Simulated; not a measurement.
# Na₂PdC₂: vibrational heat capacity

Na₂PdC₂ in the trigonal space group P3̄m1, with a = 4.453 Å and c = 5.216 Å. The phonons behind the curve were computed with PBEsol from force constants that density-functional perturbation theory gave on 3 × 3 × 2 wavevectors (a plane-wave cutoff of 420 eV and 6 × 6 × 6 k-points), at the computed lattice constants.

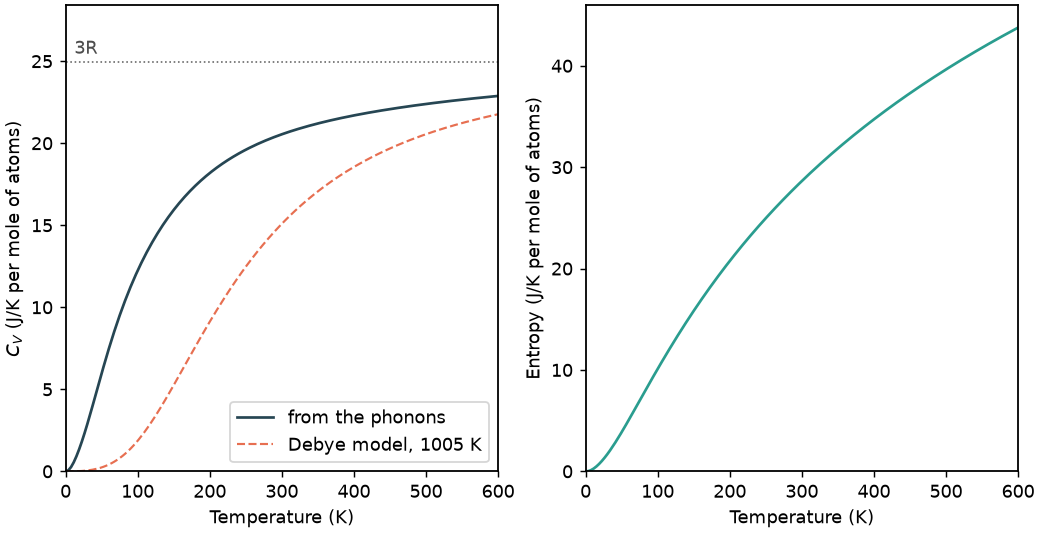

At 300 K the heat capacity is 20.6 J/K per mole of atoms, 83 % of the classical 3R = 24.9. It passes half of the classical value at 103 K. The highest phonon frequency is 1853 cm⁻¹, which corresponds to 2666 K: far below that temperature the stiffest modes are hardly excited. The dashed line is a Debye model with 1005 K, taken from the second moment of the spectrum. It departs most near 128 K, where it is 10.9 J/K lower than the sum over the computed modes. The vibrational entropy at 300 K is 28.7 J/K per mole of atoms. All of this is harmonic, at constant volume.

The structure is taken as given: this run doesn't tell whether it is the form that the compound takes at room conditions.

The run (DFPT phonons, PBEsol, Na2PdC2, 5 atoms, k-mesh 6×6×6, cutoff 420 eV, q-mesh 3×3×2) took 9.5 min on 2 threads of Intel Xeon Platinum 8488C (Sapphire Rapids), shared host.
